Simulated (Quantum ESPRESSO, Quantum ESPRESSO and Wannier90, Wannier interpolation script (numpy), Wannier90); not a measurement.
# Strain and the Hall conductivities of NbN

How sensitive is the Hall response of NbN to the lattice?

Method: PBE, plane waves, spinors with spin–orbit coupling; Wannier interpolation, in Quantum ESPRESSO and Wannier90.

### 1. The structure

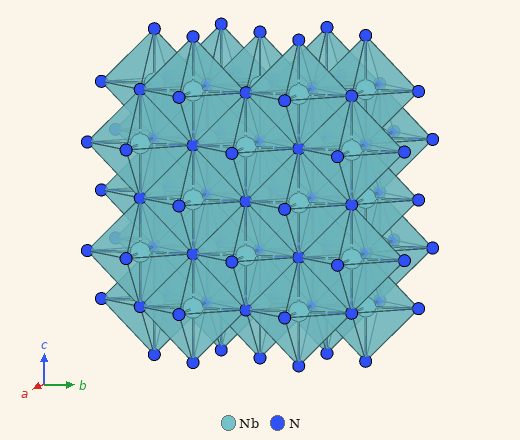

The starting structure, seen slightly off an axis (niobium teal, nitrogen blue). 1×2×2 cells are drawn. This picture shows the conventional cell, with its axes. Some periodic images of atoms are drawn too.

The cell is taken from the Crystallography Open Database. 

### 2. SCF on spinors, Quantum ESPRESSO

Without spin–orbit coupling the spin Hall conductivity of a non-magnetic crystal vanishes, so the run uses two-component states. It also sets the energy scale for the windows of the Wannier step.

Input file scf.in:

```
&control
  calculation = 'scf', prefix = 'w', outdir = './tmp', pseudo_dir = './pseudo'
/
&system
  ibrav = 0, nat = 2, ntyp = 2
  ecutwfc = 71
  occupations = 'smearing', smearing = 'fd', degauss = 0.003675
  nbnd = 31
  noncolin = .true., lspinorb = .true.
/
&electrons
  conv_thr = 1e-09, mixing_beta = 0.4, mixing_mode = 'plain', electron_maxstep = 100
/
CELL_PARAMETERS angstrom
 0.00000000 2.19450000 2.19450000
 2.19450000 0.00000000 2.19450000
 2.19450000 2.19450000 0.00000000
ATOMIC_SPECIES
 Nb 1.0 Nb.upf
 N 1.0 N.upf
ATOMIC_POSITIONS crystal
 Nb 0.50000000 0.50000000 0.50000000
 N 0.00000000 0.00000000 0.00000000
K_POINTS automatic
 8 8 8 0 0 0
```

Launch:

```
OMP_NUM_THREADS=1 mpirun -n 4 pw.x -nk 4 -in scf.in > scf.out
```

Log:

```text
[excerpt: banner, timings and solver notes left out]
Program PWSCF v.7.5 starts
     bravais-lattice index     =            0
     lattice parameter (alat)  =       5.8647  a.u.
     unit-cell volume          =     142.6374 (a.u.)^3
     number of atoms/cell      =            2
     number of atomic types    =            2
     number of electrons       =        18.00
     number of Kohn-Sham states=           31
[...]
Called by electrons:
     Called by c_bands:
     Called by *egterg:
     Called by h_psi:
                                        0.00s GPU  (     285 calls)
     General routines
     Parallel routines
=------------------------------------------------------------------------------=
   JOB DONE.
=------------------------------------------------------------------------------=
=------------------------------------------------------------------------------=
   JOB DONE.
=------------------------------------------------------------------------------=
[key lines of the parts left out:]
!    total energy              =    -145.45901195 Ry
the Fermi energy is    20.9027 ev
convergence has been achieved in  10 iterations
```

Run time: 6 s. Hardware: 4 MPI ranks of Intel Xeon 6975P-C (Granite Rapids), shared host.

Read from the output:

| Property | Result |
| --- | --- |
| Fermi energy | 20.90 eV |

The run, held to time reversal, converged; its Fermi energy lies at 20.90 eV on this program's zero.

### 3. Non-self-consistent run

This interface needs every point of a uniform mesh, without symmetry, and many empty states for the outer window.

Input file nscf.in:

```
&control
  calculation = 'nscf', prefix = 'w', outdir = './tmp', pseudo_dir = './pseudo', verbosity = 'low'
/
&system
  ibrav = 0, nat = 2, ntyp = 2
  ecutwfc = 71
  occupations = 'smearing', smearing = 'fd', degauss = 0.003675
  nbnd = 40
  noncolin = .true., lspinorb = .true.
  nosym = .true., noinv = .true.
/
&electrons
  conv_thr = 1e-09, mixing_beta = 0.4, mixing_mode = 'plain', electron_maxstep = 100, diago_full_acc = .true.
/
CELL_PARAMETERS angstrom
 0.00000000 2.19450000 2.19450000
 2.19450000 0.00000000 2.19450000
 2.19450000 2.19450000 0.00000000
ATOMIC_SPECIES
 Nb 1.0 Nb.upf
 N 1.0 N.upf
ATOMIC_POSITIONS crystal
 Nb 0.50000000 0.50000000 0.50000000
 N 0.00000000 0.00000000 0.00000000
K_POINTS crystal
125
 0.0000000000 0.0000000000 0.0000000000 0.00800000
 0.0000000000 0.0000000000 0.2000000000 0.00800000
 0.0000000000 0.0000000000 0.4000000000 0.00800000
 ... (the rest of the uniform mesh)
```

Launch:

```
OMP_NUM_THREADS=1 mpirun -n 4 pw.x -nk 4 -in nscf.in > nscf.out
```

Log:

```text
[excerpt: banner, timings and solver notes left out]
[banner, memory and clock lines left out]
     bravais-lattice index     =            0
     lattice parameter (alat)  =       5.8647  a.u.
     unit-cell volume          =     142.6374 (a.u.)^3
     number of atoms/cell      =            2
     number of atomic types    =            2
     number of electrons       =        18.00
     number of Kohn-Sham states=           40
     kinetic-energy cutoff     =      71.0000  Ry
     charge density cutoff     =     284.0000  Ry
[...]
Dense  grid:    11575 G-vectors     FFT dimensions: (  32,  32,  32)
     The potential is recalculated from file :
     ./tmp/w.save/charge-density
     Starting wfcs are   28 randomized atomic wfcs +   12 random wfcs
     Band Structure Calculation
     End of band structure calculation
     Number of k-points >= 100: set verbosity='high' to print the bands.
     the Fermi energy is    21.0426 ev
     (compare with:    20.9027 eV, computed in scf)
     XML data file, pseudopotentials, collected wavefunctions
                                        0.00s GPU  (    1380 calls)
                                        0.00s GPU  (    1380 calls)
```

Wall time 20 s (4 MPI ranks).

### 4. The interface to Wannier90

Overlaps between neighbouring points give spreads and the position operator; the spin matrices serve the spin current.

Input file pw2wan.in:

```
&inputpp
  outdir = './tmp', prefix = 'w', seedname = 'w'
  write_mmn = .true., write_amn = .true., write_spn = .true., spn_formatted = .true.
/
```

Launch:

```
OMP_NUM_THREADS=1 mpirun -n 4 pw2wannier90.x -in pw2wan.in > pw2wannier90.out
```

Log:

```text
[excerpt: banner, timings and solver notes left out]
[banner, memory and clock lines left out]
     Reading nscf_save data
     ./tmp/w.save/
     IMPORTANT: XC functional enforced from input :
     Exchange-correlation= PBE
                           (   1   4   3   4   0   0   0)
     Any further DFT definition will be discarded
     Please, verify this is what you really want
     Reading collected, re-writing distributed wavefunctions
      Spin CASE ( non-collinear )
  Wannier mode is: standalone
  -----------------
  *** Reading nnkp
  -----------------
[...]
0.707107    0.707107    0.707107  2  1  1    1.000000
[... cut ...]
  *** Compute  A projections
  Number of local k points =      125
  AMN calculated
  ---------------
  *** Compute  M
  ---------------
  Number of local k points =      125
  MMN calculated
  ------------------
  *** Compute  Spin
  ------------------
  Number of local k points =      125
  SPIN calculated
  *** Orbital terms are not computed
  *** SHC terms are not computed
  ----------------
  *** Write bands
  ----------------
  *** Plot info is not printed
  *** Parity info is not printed
  ------------
  *** Stop pp
  ------------
     Internal routines:
     Internal routines:
```

It took 7.7 s on 4 MPI ranks; 30 s of CPU time.

### 5. Wannier90

The subspace is chosen for smoothness across the zone with the frozen states kept; with no localisation steps the functions are the projections of the trial orbitals on that subspace.

Input file w.win:

```
num_wann = 20
num_bands = 32
exclude_bands = 1-8
dis_win_max = 44.71
dis_froz_max = 23.9
dis_num_iter = 40
dis_conv_tol = 1e-7
dis_mix_ratio = 0.8
num_iter = 0
conv_tol = 1e-6
conv_window = 4
num_print_cycles = 50
guiding_centres = true
spinors = true
spn_formatted = true
write_u_matrices = true
begin projections
f=0.500000,0.500000,0.500000:s;d
f=0.000000,0.000000,0.000000:s;p
end projections
begin unit_cell_cart
ang
 0.00000000 2.19450000 2.19450000
 2.19450000 0.00000000 2.19450000
 2.19450000 2.19450000 0.00000000
end unit_cell_cart
begin atoms_frac
Nb 0.50000000 0.50000000 0.50000000
N 0.00000000 0.00000000 0.00000000
end atoms_frac
mp_grid = 5 5 5
begin kpoints
 0.0000000000 0.0000000000 0.0000000000
 0.0000000000 0.0000000000 0.2000000000
 0.0000000000 0.0000000000 0.4000000000
 ... (the rest of the uniform mesh)
end kpoints
```

Launch:

```
OMP_NUM_THREADS=1 mpirun -n 4 wannier90.x w > wannier90.out
```

Log:

```text
[excerpt: banners, tables of k-points and intermediate centres left out]
                                    SYSTEM
                                    ------
                              Lattice Vectors (Ang)
                    a_1     0.000000   2.194500   2.194500
                    a_2     2.194500   0.000000   2.194500
                    a_3     2.194500   2.194500   0.000000
                   Unit Cell Volume:      21.13668  (Ang^3)
                        Reciprocal-Space Vectors (Ang^-1)
                    b_1    -1.431576   1.431576   1.431576
[...]
 All done: wannier90 exiting
```

Numbers from this step:

```yaml
gauge_invariant_spread: 19.87 Å²
diagonal_spread: 7.36e-5 Å²
off_diagonal_spread: 3.484 Å²
total_spread: 23.36 Å²
```

Interpolated by postw90 (geninterp) along a path through the zone, the model misses the run's bands near the Fermi energy by 47 meV r.m.s. (151 meV at most).

### 6. Interpolation on dense meshes

Now the model is summed over the zone. Several meshes show the convergence; the finer ones use the symmetry of the state to skip equivalent points.

A script takes Wannier90's subspace and gauge as they are, with no iterations of its own, and reads the exact spin matrices. Pairs of states closer than 0.02 eV are damped in the spin and orbital sums (the key broadening serves the optics alone). Meshes are rounded to multiples of the Wannier mesh, and the results are averaged over the point group, which imposes its zeros and equalities. 

Input file berry.in:

```
seed = w
model = wannier90
reduce_mesh = true
fermi_energy = 20.90272
temperature = 300
threads = 4
electrons = 10
meshes = 40 40 40  85 85 85  125 125 125
outer_window = 3.04 44.71
frozen_window = 3.04 23.9
broadening = 0.2
```

Launch:

```
python berry.py berry.in
```

Log:

```text
Wannier interpolation of Berry-phase quantities

 bands 32, functions 20, k-points 125 (5 5 5), neighbours 8
 states in the outer window: 28 to 30; frozen: 14 to 18
 subspace: Omega_I = 19.8739 A^2 [...]; least singular value of the projections 1.81e-01; [...]; share on the trial orbitals 0.9849
 total spread 23.3583 A^2
   n      centre (A)                     spread (A^2)
   1    2.1945    2.1945    2.1945     2.6298
   2    2.1945    2.1945    2.1945     2.6298
   3    2.1945    2.1945    2.1945     0.9293
   4    2.1945    2.1945    2.1945     0.9293
   5    2.1945    2.1945    2.1945     1.3644
   6    2.1945    2.1945    2.1945     1.3644
[...]
sums are averaged over 96 operations of the point group (48 with time reversal)
 Fermi level of the model for 10 electrons at 300 K: 20.8911 eV (-12 meV from the typed one)
 model ready after 2 s

 anomalous Hall conductivity at the Fermi level (S/cm)
   mesh            T = 0: yz          zx          xy    |  T: yz          zx          xy       seconds   points summed
   40   40   40          0.0         0.0         0.0  |         0.0         0.0         0.0       9.7     64000
   85   85   85          0.0         0.0         0.0  |         0.0         0.0         0.0       3.3     20625
  125  125  125          0.0         0.0         0.0  |         0.0         0.0         0.0       8.8     56875
 mesh 40 40 40: spin Hall z:xy x:yz y:zx    -138.5    -138.5    -138.5; orbital     381.3     381.3     381.3; Nernst   0.000   0.000   0.000
 mesh 85 85 85: spin Hall z:xy x:yz y:zx    -164.6    -164.6    -164.6; orbital     404.5     404.5     404.5; Nernst   0.000   0.000   0.000
 mesh 125 125 125: spin Hall z:xy x:yz y:zx    -156.3    -156.3    -156.3; orbital     398.2     398.2     398.2; Nernst   0.000   0.000   0.000
 largest part removed by the averaging on the shifted mesh 40 40 40 (noise of model and mesh): ahc 0, shc 12, ohc 190

 at the Fermi level, T = 300 K: states below 10.000, density of states 0.919 /eV a cell
[...]
plasma energies xx yy zz (eV):    9.876    9.876    9.876
[...]
spin Hall conductivity ((hbar/e) S/cm); rows current, columns field
   x         0.0        0.0        0.0
             0.0        0.0     -156.3
             0.0      156.3        0.0
   y         0.0        0.0      156.3
             0.0        0.0        0.0
          -156.3        0.0        0.0
   z         0.0     -156.3        0.0
           156.3        0.0        0.0
             0.0        0.0        0.0
 orbital (atom-centred) Hall conductivity ((hbar/e) S/cm); rows current, columns field
   x         0.0        0.0        0.0
             0.0        0.0      398.2
             0.0     -398.2        0.0
   y         0.0        0.0     -398.2
             0.0        0.0        0.0
           398.2        0.0        0.0
   z         0.0      398.2        0.0
          -398.2        0.0        0.0
             0.0        0.0        0.0
[...]
done after 24 s
```

Wall time 24 s (4 threads); peak memory 0.23 GiB.

The model follows the run's bands within 1.5 eV of the Fermi energy to 47 meV r.m.s. and 151 meV at worst, inside the 50 and 400 meV that were set as limits.

On the meshes from coarse to fine the spin Hall component z:xy at 300 K reads -138, -165 and -156 (hbar/e) S/cm. The last step changes it by about 5 %.

T = 300 K, mesh [125, 125, 125]. The spin Hall conductivity, z:xy = x:yz = y:zx by shift of the Fermi energy, zero at the neutral filling:

| shift of the Fermi energy (eV) | spin Hall conductivity, z:xy = x:yz = y:zx ((hbar/e) S/cm) |
| --- | --- |
| -1.4 | 21.4 |
| -1.2 | -9.20 |
| -1.0 | -52.6 |
| -0.8 | -93.8 |
| -0.6 | -104 |
| -0.4 | -98.8 |
| -0.2 | -98.3 |
| 0.0 | -156 |
| 0.2 | -191 |
| 0.4 | -234 |
| 0.6 | -321 |
| 0.8 | -296 |
| 1.0 | -344 |
| 1.2 | -440 |
| 1.4 | -375 |

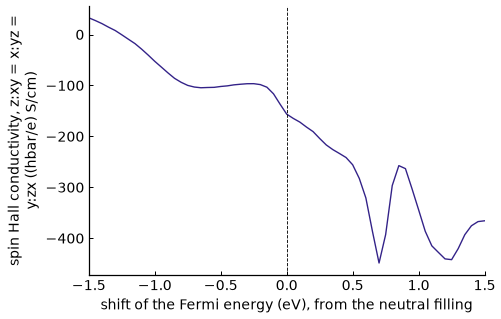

Spin Hall conductivity, z:xy = x:yz = y:zx, plotted against shift of the Fermi energy.

### 7. Self-consistent run, Quantum ESPRESSO

The cell is changed (axial strain -0.040, counted from the unstrained cell), and the chain is run anew.

The cell differs from the one that the last finished run ended in (a 3.103 → 3.075 Å, b 3.103 → 3.075 Å, c 3.103 → 3.167 Å, α 60.0 → 59.0°, β 60.0 → 59.0°, γ 60.0 → 62.0°).

Changes to scf.in since step 2:

```diff
@@ -14,5 +14,5 @@
 CELL_PARAMETERS angstrom
- 0.00000000 2.19450000 2.19450000
- 2.19450000 0.00000000 2.19450000
- 2.19450000 2.19450000 0.00000000
+ 0.00000000 2.23975218 2.10672000
+ 2.23975218 0.00000000 2.10672000
+ 2.23975218 2.23975218 0.00000000
 ATOMIC_SPECIES
```

Launch:

```
OMP_NUM_THREADS=1 mpirun -n 4 pw.x -nk 4 -in scf.in > scf.out
```

Log:

```text
[excerpt: banner, timings and solver notes left out]
[banner, memory and clock lines left out]
     bravais-lattice index     =            0
     lattice parameter (alat)  =       5.8106  a.u.
     unit-cell volume          =     142.6374 (a.u.)^3
     number of atoms/cell      =            2
     number of atomic types    =            2
     number of electrons       =        18.00
     number of Kohn-Sham states=           31
[...]
The total energy is F=E-TS. E is the sum of the following terms:
     one-electron contribution =      -4.03731716 Ry
     hartree contribution      =      15.19598380 Ry
     xc contribution           =     -32.40224830 Ry
     ewald contribution        =    -124.20820805 Ry
     convergence has been achieved in  10 iterations
     XML data file, charge density, pseudopotentials, collected wavefunctions
                                        0.00s GPU  (     541 calls)
                                        0.00s GPU  (     541 calls)
[key lines of the parts left out:]
!    total energy              =    -145.45258740 Ry
the Fermi energy is    20.8534 ev
```

Run time: 11 s. Hardware: 4 MPI ranks.

Numbers from this step:

* Fermi energy: 20.85 eV

The run, held to time reversal, converged; its Fermi energy lies at 20.85 eV on this program's zero.

### 8. Wannier90

Wannier90 is run for this member, with no localisation steps.

Changes to w.win since step 5:

```diff
@@ -3,4 +3,4 @@
 exclude_bands = 1-8
-dis_win_max = 44.71
-dis_froz_max = 23.9
+dis_win_max = 44.13
+dis_froz_max = 23.85
 dis_num_iter = 40
@@ -22,5 +22,5 @@
 ang
- 0.00000000 2.19450000 2.19450000
- 2.19450000 0.00000000 2.19450000
- 2.19450000 2.19450000 0.00000000
+ 0.00000000 2.23975218 2.10672000
+ 2.23975218 0.00000000 2.10672000
+ 2.23975218 2.23975218 0.00000000
 end unit_cell_cart
```

Launch:

```
OMP_NUM_THREADS=1 mpirun -n 4 wannier90.x w > wannier90.out
```

Log:

```text
[excerpt: banners, tables of k-points and intermediate centres left out]
                                    SYSTEM
                                    ------
                              Lattice Vectors (Ang)
                    a_1     0.000000   2.239752   2.106720
                    a_2     2.239752   0.000000   2.106720
                    a_3     2.239752   2.239752   0.000000
                   Unit Cell Volume:      21.13668  (Ang^3)
                        Reciprocal-Space Vectors (Ang^-1)
                    b_1    -1.402652   1.402652   1.491225
[...]
 All done: wannier90 exiting
```

Numbers from this step:

* gauge-invariant spread: 19.87 Å²
* diagonal spread: 4.48e-5 Å²
* off-diagonal spread: 3.501 Å²
* total spread: 23.37 Å²

Interpolated by postw90 (geninterp) along a path through the zone, the model misses the run's bands near the Fermi energy by 38 meV r.m.s. (137 meV at most).

[end of part 1 of 2]

[Logs and program files are shortened in this print: banners, set-up blocks, solver, clock and traceback lines can be left out without a mark of their own.]

[Logs are printed without paths, hosts, clocks, repeated set-up lines and the standing remarks that a program may print on its own settings, such as how far it seeks lower states.]

[Hosts, paths, dates, database ids (printed as entryN), source tags and the programs' standing remarks are cut or masked in the printed files.]

[Where a cell is said to come from a database of computed structures, the database is the Materials Project.]

[Lattice constants of own cells that a recipe calls measured were typed without a cited source.]
